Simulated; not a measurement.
# How the atoms sit in Pa

Pa (space group I4/mmm, No. 139), with a = 3.939 Å and c = 3.199 Å. This is the relaxed structure, by PBE.

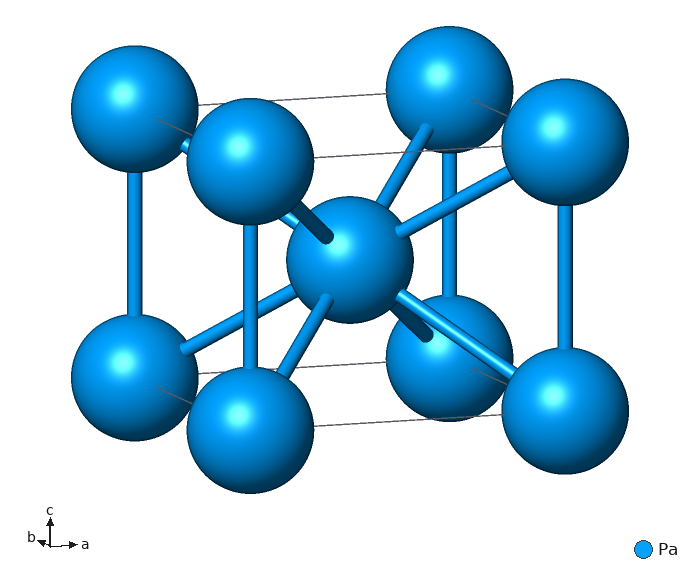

Around each Pa lie ten Pa, 3.20–3.21 Å away.

The conventional cell holds 2 formula units in 49.6 Å³, which makes a density of 15.46 g/cm³. The relaxed cell's volume is 0.5 % smaller than the measured one.

Run time: 4.4 s on 8 threads of Intel Xeon Platinum 8375C at 2.90GHz (Ice Lake), shared host (cell relaxation, PBE, Pa, 1 atom, k-mesh 14×14×14, cutoff 420 eV).
